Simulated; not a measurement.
# Atoms in Ca₃GeO

Ca₃GeO (space group Pm3̄m, No. 221), with a = 4.670 Å. This is the relaxed structure, by PBEsol.

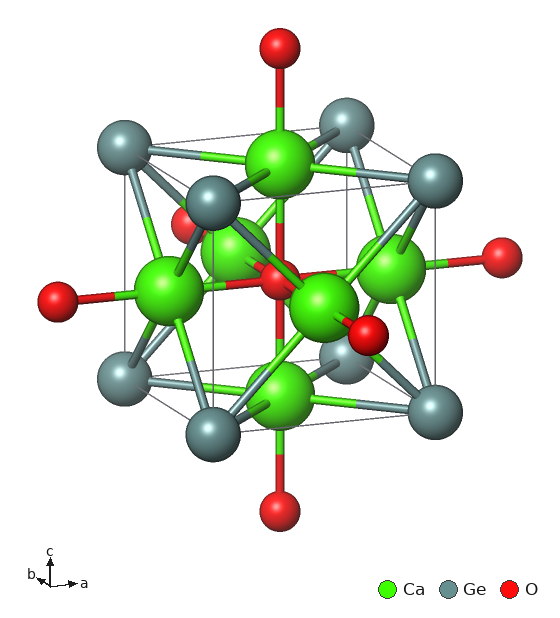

Thin lines mark the conventional cell. Atoms beyond the cell are drawn where they complete the neighbours of those inside.

## Read from the plot

1. How many Ge or O atoms surround each Ca, and how are they arranged?
2. And seen from O: to which atoms is it bound?

## Answers

1. Four Ge and two O, at the corners of a distorted octahedron, two at 2.33 Å and four at 3.30 Å.
2. To six Ca.

Measured cost: 7.9 s on 4 threads of Intel Xeon Platinum 8488C (Sapphire Rapids), shared host (cell relaxation, PBEsol, Ca3GeO, 5 atoms, k-mesh 8×8×8, cutoff 420 eV).
